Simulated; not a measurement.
## Run report: In26As27, single-point calculation (part 1 of 2)

In26As27 (defect cell, 53 atoms in the cell), computed with DFT PBE, scalar-relativistic, plane waves, PAW, spin-polarised.

The structure derives from an entry of the Crystallography Open Database.

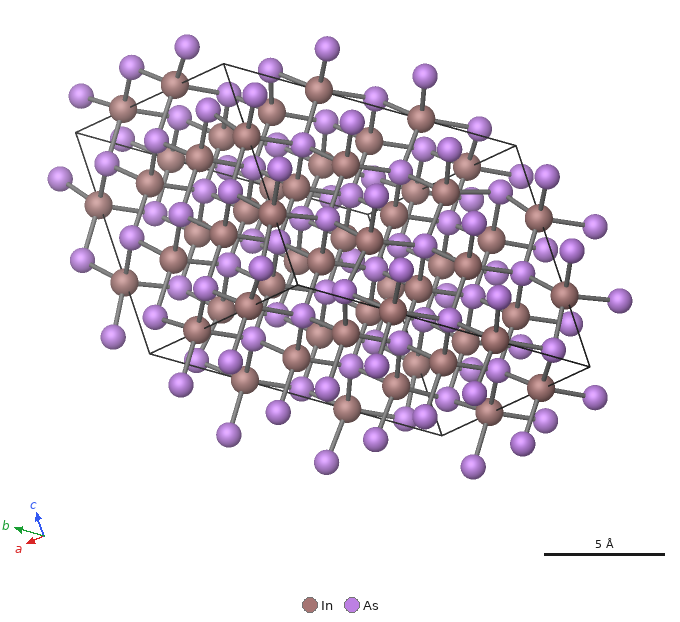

Figure 1. The input geometry (ball-and-stick view of the cell of the calculation, seen at an oblique angle; bonded neighbours outside the cell are drawn too). An atom can appear more than once, as a periodic image.

### Input file
```yaml
crystal:
  lattice:
    - [0.0, 9.054, 9.054]
    - [9.054, 0.0, 9.054]
    - [9.054, 9.054, 0.0]
  atoms:
    - { symbol: In, position: [0.0029206538, 0.0034301946, 0.3217169668] }
    - { symbol: In, position: [0.003099863, 0.003122402, 0.6714862487] }
    - { symbol: In, position: [0.0033271339, 0.3213090077, 0.0034397586] }
    - { symbol: In, position: [0.0001395846, 0.3333391073, 0.3331184002] }
    - { symbol: In, position: [0.0032802109, 0.3215379848, 0.6717129143] }
    - { symbol: In, position: [0.0032209927, 0.6714704981, 0.0035518446] }
    - { symbol: In, position: [0.0029631075, 0.6713585895, 0.3221071854] }
    - { symbol: In, position: [-0.0004245822, 0.6667887113, 0.6665466767] }
    - { symbol: In, position: [0.3214325554, 0.0034651147, 0.0032090576] }
    - { symbol: In, position: [0.3330401686, 0.0004117355, 0.333325713] }
    - { symbol: In, position: [0.3211261521, 0.0034898897, 0.6716501296] }
    - { symbol: In, position: [0.3328780614, 0.3331659518, 0.0004553933] }
    - { symbol: In, position: [0.3330407468, 0.3330806071, 0.3332736586] }
    - { symbol: In, position: [0.3323136875, 0.3325860538, 0.6675443368] }
    - { symbol: In, position: [0.3215236975, 0.6715393207, 0.0033217956] }
    - { symbol: In, position: [0.3325051671, 0.6672954061, 0.3327372338] }
    - { symbol: In, position: [0.3323179727, 0.6675581899, 0.6674222326] }
    - { symbol: In, position: [0.6711184099, 0.003225343, 0.003485068] }
    - { symbol: In, position: [0.6711616283, 0.0035748918, 0.3215930395] }
    - { symbol: In, position: [0.6665276779, -0.0003201509, 0.6668918115] }
    - { symbol: In, position: [0.6710550505, 0.3221818939, 0.0033940065] }
    - { symbol: In, position: [0.6672816158, 0.3325329617, 0.3325324696] }
    - { symbol: In, position: [0.6672276827, 0.3325832948, 0.6674547629] }
    - { symbol: In, position: [0.6662001053, 0.6668697192, -0.0002832601] }
    - { symbol: In, position: [0.667504404, 0.6675915338, 0.3323635951] }
    - { symbol: In, position: [0.6665151549, 0.6666208643, 0.6670223951] }
    - { symbol: As, position: [0.0711655283, 0.0707839633, 0.0715162426] }
    - { symbol: As, position: [0.0823701608, 0.0826920058, 0.4173157305] }
    - { symbol: As, position: [0.0707130074, 0.0713378408, 0.7859159035] }
    - { symbol: As, position: [0.0822173469, 0.4174198304, 0.082469469] }
    - { symbol: As, position: [0.0824074249, 0.417300239, 0.4175084511] }
    - { symbol: As, position: [0.0820236438, 0.4160196492, 0.7510682102] }
    - { symbol: As, position: [0.0715899883, 0.7854177739, 0.0717593742] }
    - { symbol: As, position: [0.0821706335, 0.7508482604, 0.415814182] }
    - { symbol: As, position: [0.0819381313, 0.7505843424, 0.7511862105] }
    - { symbol: As, position: [0.4170077492, 0.0825367469, 0.0827212162] }
    - { symbol: As, position: [0.4172311116, 0.0824832101, 0.4176668001] }
    - { symbol: As, position: [0.4157693396, 0.082335827, 0.7505902221] }
    - { symbol: As, position: [0.4170325988, 0.4173357632, 0.0826908231] }
    - { symbol: As, position: [0.4166588776, 0.4165134629, 0.4169069061] }
    - { symbol: As, position: [0.4164968212, 0.4168793716, 0.7497603946] }
    - { symbol: As, position: [0.4155519261, 0.7509593015, 0.0824999587] }
    - { symbol: As, position: [0.4169085891, 0.749727841, 0.4167362928] }
    - { symbol: As, position: [0.4158321397, 0.7510943878, 0.7506130293] }
    - { symbol: As, position: [0.7848970577, 0.072032824, 0.071156214] }
    - { symbol: As, position: [0.7502889152, 0.0822259506, 0.4161637143] }
    - { symbol: As, position: [0.7506176392, 0.0821953839, 0.7510034219] }
    - { symbol: As, position: [0.7509536183, 0.4160806365, 0.082201678] }
    - { symbol: As, position: [0.7494674391, 0.4169496613, 0.4166626561] }
    - { symbol: As, position: [0.7507677733, 0.4159557443, 0.7508600371] }
    - { symbol: As, position: [0.7508602315, 0.7506817997, 0.0820151272] }
    - { symbol: As, position: [0.750440349, 0.7511545988, 0.4162123449] }
    - { symbol: As, position: [0.7499273284, 0.7499848842, 0.7499906334] }
magnetization:
  spin_polarized: true
basis:
  ecutwfc: 420
  fft_grid_basis: typed
kpoints:
  mp_grid: { grid: [1, 1, 1] }
hamiltonian:
  xc: pbe
  pseudopotentials: { kind: paw }
scf:
  occupations: { method: gaussian, width: 0.05 }
  n_extra_bands: 19
output:
  forces: true
  stress: false
  eigenvalues: true
  bader: false
  write_density: false
  volumetric_format: npy
  populations: true
  band_densities:
    - { e_range: [-0.25, 0.25] }
    - { e_range: [-1.2, 0.0] }
    - { e_range: [0.0, 1.2] }
    - { e_range: [-0.1, 0.06] }
    - { e_range: [-0.52, -0.46] }
    - { e_range: [-0.89, -0.68] }
    - { e_range: [1.02, 1.19] }
  dos:
    e_range: [-30, 8]
    de: 0.02
    method: { smearing: { sigma: 0.03, scheme: gaussian } }
    projected: { site_lists: { As: [As], In: [In] } }
checkpoint:
  read: start.run
  write: ck
  compress: false
  write_wavefunctions: false
  write_every: 100000
```

Hardware: 8 threads of Arm Neoverse V2, 24 GiB of memory available, shared host.

Command:
```bash
dft run input.yaml --threads 8 --pin off --max-ram 16384MiB --backend cpu --events-out ev --progress --plain --runs-dir out
```

### The program's output
```
Warning: checkpoint.read: spin seed differs: saved dc4034938a1b…, current bb842403ecc0…; the loaded state replaces the seed-built initial guess (but the starting_ns of a DFT+U solve that opens without the state's occupation matrices), so the run may converge into the producing seed's basin, or, where the symmetry group that follows from this deck's starting moments and starting_ns does not hold the saved magnetisation, lose that magnetisation at its first build. Where atoms have moved since the state was saved, this difference can also decide whether moments are moved with them. A self-consistent run of this deck without the state starts from its starting moments and, under a DFT+U term, its starting_ns
scf.n_extra_bands = 19 over 372 filled bands (N_el = 743.0): the run solves 391 bands
Engine: dft, aarch64-unknown-linux-gnu
Pseudopotentials: kind: paw
Pseudopotential: In, paw, valence charge 13, recommended cutoff 420 eV (normal), In.paw
Pseudopotential: As, paw, valence charge 15, recommended cutoff 420 eV (normal), As.paw
Functional definition: PBE
  parameter kappa = 0.804
  parameter beta = 0.06672455060314922
  exchange = pbe_x(kappa = kappa, mu = beta*pi^2/3)
  correlation = pbe_c(beta = beta)
Crystal: 53 atoms, lattice volume = 1484.402 Å³
Basis set: ecut = 420 eV, 29003 PW (Γ), exchange–correlation on 180×180×180 points (8 copies of the dense FFT grid, shifted against one another)
Bands: 391, of which v1, the nominal top of the filled ones, is band 372 counted from 1 (371 counted from 0)
Symmetry: 1 space group operations
Space group: P1 (ITA 1), of the structure as read, at distance tolerance 1.1e-4 Å
k-points: 1
Non-local potential: In, projectors of the file, l = 0: 2, l = 1: 2, l = 2: 2, l = 3: 2
Non-local potential: As, projectors of the file, l = 0: 2, l = 1: 2, l = 2: 3, l = 3: 1
PAW form: soft (Blöchl's): semilocal exchange-correlation on the pseudo side does not see the compensation charge
PAW one-centre angular grid: In, 590 points (default); XC on 64 Gauss nodes
PAW one-centre angular grid: As, 590 points (default); XC on 64 Gauss nodes
Initial density: read from a saved state, or passed on in memory by an earlier SCF of this step, an earlier step, the calling program or the single point that the run made first
Stability of the state it starts from, as read at its close in the collinear treatment: not read negative (Ritz values of 1 − χ₀K, real part plus size of imaginary part, from 0.17 to 0.18, by its mixing steps under no symmetry); its run was given moments
Initial wavefunctions: pseudopotential atomic-orbital guess
Functional: x = pbe(κ = 0.804, μ = 0.2195149727645171), c = pbe(β = 0.06672455060314922)
iter 1 solved again at ethr=2.88e-8 eV; its pass at ethr=3.10e-3 eV (dr2=2.14e-4 eV) is discarded
SCF iter   1: F=—  HF=-276657.382634 eV  |F-HF|=—  |Δ(HF+E_count)|=         —  Δρ=3.38e-7 (↑2.84e-7 ↓3.38e-7)  dr2=2.15e-8  dr2_m=1.27e-10  M=0.000 μB ∫|m|=0.000 μB  β_m=0.30  ethr=2.88e-8  ⟨swp⟩=3.0  Hψ=5502  notcnv=0
eigensolver tolerance schedule: the retry pair's looser diagonalisation over-reported the residual by 9944.59 of it (diagonalisation noise at 0.10 of the residual, at the tolerance the schedule requests for it); recorded, not acted on — ethr = c·dr2/N_el stays at c = 1.0e-1
preconditioner: auto → Resta (q_TF=auto, 2.431 Å⁻¹)  ε∞=4.4  [insulator: Δε(μ)=0.108 eV  Ē_g=11.441 eV  σ=0.050 eV  W_gap=0.81  n_scr=338 (ndim 8)  ℏωp=21.0 eV  f_vac=0.106  D(μ)=45.75/eV (n_scr^D=330)  ε∞_Penn≈4.4]
spin=Collinear: Resta preconditioning applied to the charge; magnetization (m = ρ↑ − ρ↓) channel mixes plain (no charge-response kernel on spin).
SCF iter   2: F=—  HF=-276657.383373 eV  |F-HF|=—  |Δ(HF+E_count)|=   7.39e-4  Δρ=2.27e-7 (↑2.27e-7 ↓2.01e-7)  dr2=3.14e-9  dr2_m=9.86e-11  M=0.000 μB ∫|m|=0.000 μB  β_m=0.33  ethr=2.90e-12  ⟨swp⟩=7.0  Hψ=3552  notcnv=0
SCF iter   3: F=-276657.383373 eV  HF=-276657.383373 eV  |F-HF|=2.21e-9  |Δ(HF+E_count)|=  9.90e-10  Δρ=1.73e-7 (↑1.73e-7 ↓1.58e-7)  dr2=1.69e-9  dr2_m=8.24e-11  M=0.000 μB ∫|m|=0.000 μB  ethr=1.00e-12  ⟨swp⟩=1.0  Hψ=1572  notcnv=0
SCF 1 converged in 3 iterations: F = -276657.383373 eV  dr2 = 1.69e-9
  greatest PAW one-centre occupation: 0.999 electrons in one spin orbital (limit 2), on the As atom at site 26 (counted from 0), in its partial waves of l = 2
NSCF: frozen V_eff on 1 k-points
SCF converged after 3 iterations
Magnetization: 0.0004 μB (371.5002 up, 371.4998 down)
Absolute magnetization: 0.0004 μB (∫|ρ↑−ρ↓|, with the PAW one-centre terms)
Spin contamination: 0.0000 ħ² per cell (⟨S²⟩ above its minimum at these occupations)
Per-site moments (μB) at R_I (Å): [(9.683164596487379e-7, 1.088402971159158), (9.637411538119513e-7, 1.0885329300392466), (1.0085267640720707e-6, 1.0894411060458637), (2.3374584525869223e-7, 1.0808224912267985), (9.937974729118046e-7, 1.0881642905798343), (9.968000372684332e-7, 1.0893304948759994), (9.973336535815355e-7, 1.088680729019379), (1.0764606524703688e-6, 1.0766196644460067), (1.0505585336847992e-6, 1.0886971055282912), (2.0436985998986482e-7, 1.0807601097910948), (1.0570266805924161e-6, 1.0890668280064406), (1.9622647853032946e-7, 1.0805667216898682), (1.9138589937217968e-7, 1.0806641546754339), (2.385647093588956e-7, 1.0792174012286628), (1.0596974782266403e-6, 1.0868837815041121), (2.452502652629795e-7, 1.0791612928529473), (2.4149150162237796e-7, 1.079177179775257), (1.0008582102428732e-6, 1.0881479447653668), (1.0117432789164713e-6, 1.0888519239651915), (1.089495807229083e-6, 1.076821502767869), (1.0244637878019032e-6, 1.0877411084891735), (2.4011509575241863e-7, 1.079462458362953), (2.43500962837e-7, 1.0795073668018675), (1.102628800829314e-6, 1.0769579574560693), (2.4168397208196985e-7, 1.0796392229017153), (1.1010569556058566e-6, 1.0770352940823003), (2.1284226905485454e-5, 1.088402971159158), (1.0544978787943342e-5, 1.0809441565322218), (2.164024542584598e-5, 1.0881642905798343), (1.0711927602880334e-5, 1.0809567302551752), (1.0784909184454022e-5, 1.0808224912267985), (5.045678059788322e-6, 1.0793876211592832), (2.2415145687082466e-5, 1.0868837815041121), (4.882037597620499e-6, 1.0795807536412256), (4.93575002376015e-6, 1.0797766808208655), (1.1210462441811438e-5, 1.0807637918769248), (1.1255407390749988e-5, 1.0807354336969812), (5.246454055647146e-6, 1.0792174012286628), (1.1462441335151633e-5, 1.0805667216898682), (3.970628046754804e-6, 1.080838452001599), (3.966067671583614e-6, 1.081078549565389), (5.139826741298571e-6, 1.0791612928529473), (3.948709192763551e-6, 1.0807252738267685), (5.2133132120346426e-6, 1.079177179775257), (2.490479174080792e-5, 1.0877411084891735), (4.976136579643682e-6, 1.079462458362953), (4.885566394795173e-6, 1.079809642740962), (5.054558522274038e-6, 1.0795643511842097), (3.9168323180915304e-6, 1.0809290931262858), (4.972043311460716e-6, 1.0795073668018675), (4.976936917169747e-6, 1.0796416750909275), (5.006381364835406e-6, 1.0796392229017153), (3.4086929310165366e-6, 1.0766196644460067)]
Free energy (F): -276657.383373 eV
Harris-Foulkes:  -276657.383373 eV  (|F-HF|=2.21e-9)
Internal energy: -276657.326189 eV  (E = F + TS)
E sigma→0 (E₀):  -276657.354781 eV
Entropy (-TS):   -0.057184 eV (-1.079 meV/atom)
Fermi energy:    7.790739 eV
--- Per-component energies (eV) ---
  E_band       = -8422.423273
  E_kinetic    = 9144.745153
  E_local      = -87387.662745  (includes V_loc(G=0)·N_el)
  E_nonlocal   = -8557.988184
  E_hartree    = 42376.957572
  E_xc         = -7739.859080
  E_vxc        = -4726.791173  (∫ρ·V_xc dr)
  E_paw        = -157594.461177  (= ΣΔE_a)
  E_vpaw       = -1648.643509  (= ΣTr[D̂ρ^β])
  E_aug_tail   = 0.000910  (compensation charges beyond the density's cutoff)
  E_ewald      = -66899.058638
  E_smearing   = -0.057184  (= −TS)
  E_closure    = 0.000000  (closes the sum)
  Σ components = -276657.383373   (vs F -276657.383373, Δ=0.00e0)
```

Cost: the run behind this (53 atoms in its input, 3 SCF iterations) needed 37 s of wall time on 8 threads of Arm Neoverse V2. The machine was shared with other jobs. The program was a development build.
